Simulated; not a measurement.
# Mg2Ge (Fm-3m): energy less the reference against volume, fitted and tested on a withheld row

The database entry behind the starting cell differs from later determinations by our own check (0.1 to 0.3 % short, probably kX units), so it need not match the best structure at ambient conditions.

System: Mg2Ge (Fm-3m), 2 Mg and 1 Ge in the cell. From the study “Phonons of Mg2Ge (Fm-3m) against volume”.

Method: DFT LDA, scalar-relativistic, plane waves, PAW; PAW set soft_1. Settings shared by all rows: cutoff 420 eV, Gaussian occupations, smearing width 0.01 eV. At volume ratio 0.9, 0.92 and 0.94 the gap on the mesh is under 0.05 eV, where mesh and smearing no longer suit, so these members are left out. The PAW files were made for PBE; the program adapts parts of them to the functional of the run, but their partial waves stay those of PBE, an approximation that was not tested in this session. Only the zone centre was solved, so an instability at another wavevector cannot show here.

Each row is one cell with its response, relaxed at fixed volume as far as symmetry leaves anything free; energies are extrapolated to zero smearing, and E0 is that at rest; members with a gap under 0.05 eV are left out; shape and atoms are relaxed in each cell where symmetry leaves them free; all runs use 12×12×12 k points and Gaussian smearing of 0.01 eV.

Computed values, one withheld:

| volume (Å³/atom) | energy less the reference (meV/atom) |
| --- | --- |
| 19.876 | 6.26 |
| 20.29 | 1.52 |
| 20.497 | ? |
| 20.704 | 0.00 |
| 21.119 | 1.39 |
| 21.533 | 5.41 |
| 21.947 | 11.80 |

Q: What energy less the reference should the row at volume = 20.497 Å³/atom hold? Fit a suitable law to the other rows.

**Law.** Energy against volume follows the Birch–Murnaghan form, which is a polynomial in the Eulerian strain: third order, a cubic in t = (V/20.704)^(−2/3) − 1. In symbols, E = c0 + c1 t + c2 t² + c3 t³, with energy less the reference in meV/atom.

**Fit.** Least squares on 6 rows gives c0 = -9.0300e-4, c1 = 1.3953, c2 = 8169.25 and c3 = 338.913.

| volume (Å³/atom) | t | computed | fit | computed − fit |
| --- | --- | --- | --- | --- |
| 19.876 | 0.027583 | 6.26 | 6.260 | 0.000 |
| 20.29 | 0.013557 | 1.52 | 1.520 | 0.000 |
| 20.704 | 0 | 0.00 | -0.001 | 0.001 |
| 21.119 | -0.013144 | 1.39 | 1.391 | -0.001 |
| 21.533 | -0.025834 | 5.41 | 5.409 | 0.001 |
| 21.947 | -0.038123 | 11.80 | 11.800 | 0.000 |

The slope vanishes at t = -8.54e-5, so the minimum lies at V = 20.704 × (1 + t)^(−3/2) = 20.71 Å³/atom. There B = V d²E/dV² = (4/9)(1 + t)² (d²E/dt²) / V = 56.2 GPa.

**Prediction.** At volume = 20.497 Å³/atom, t = 0.0067214, so the law predicts 0.378 meV/atom. The computed value is 0.37 meV/atom, 0.008 below the prediction. The row lies between fitted rows, so this is an interpolation.

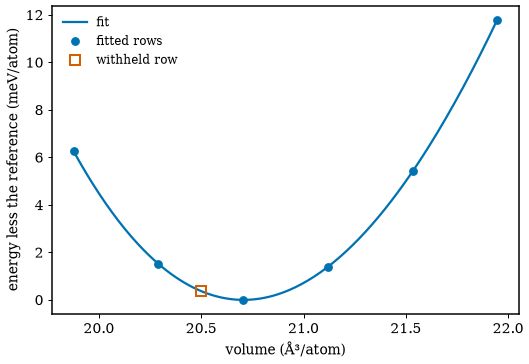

The rows, the fitted law and the withheld row.

Measured cost of this study's runs, whether or not they are used above (LDA, Mg2Ge, 3 atoms, cutoff 420 eV), all on 4 threads of AMD EPYC 7B13 (Zen 3), shared host:

| run | k-mesh | runs | wall time |
| --- | --- | --- | --- |
| cell relaxation | 10×10×10 | 1 | 3.3 s |
| cell relaxation | 12×12×12 | 1 | 3.3 s |
| DFPT phonons | 12×12×12 | 7 | 11 to 12 s each |
| SCF | 12×12×12 | 6 | 1.2 to 1.4 s each |

[Hosts, paths, dates, database ids (printed as entryN), source tags and the programs' standing remarks are cut or masked in the printed files.]
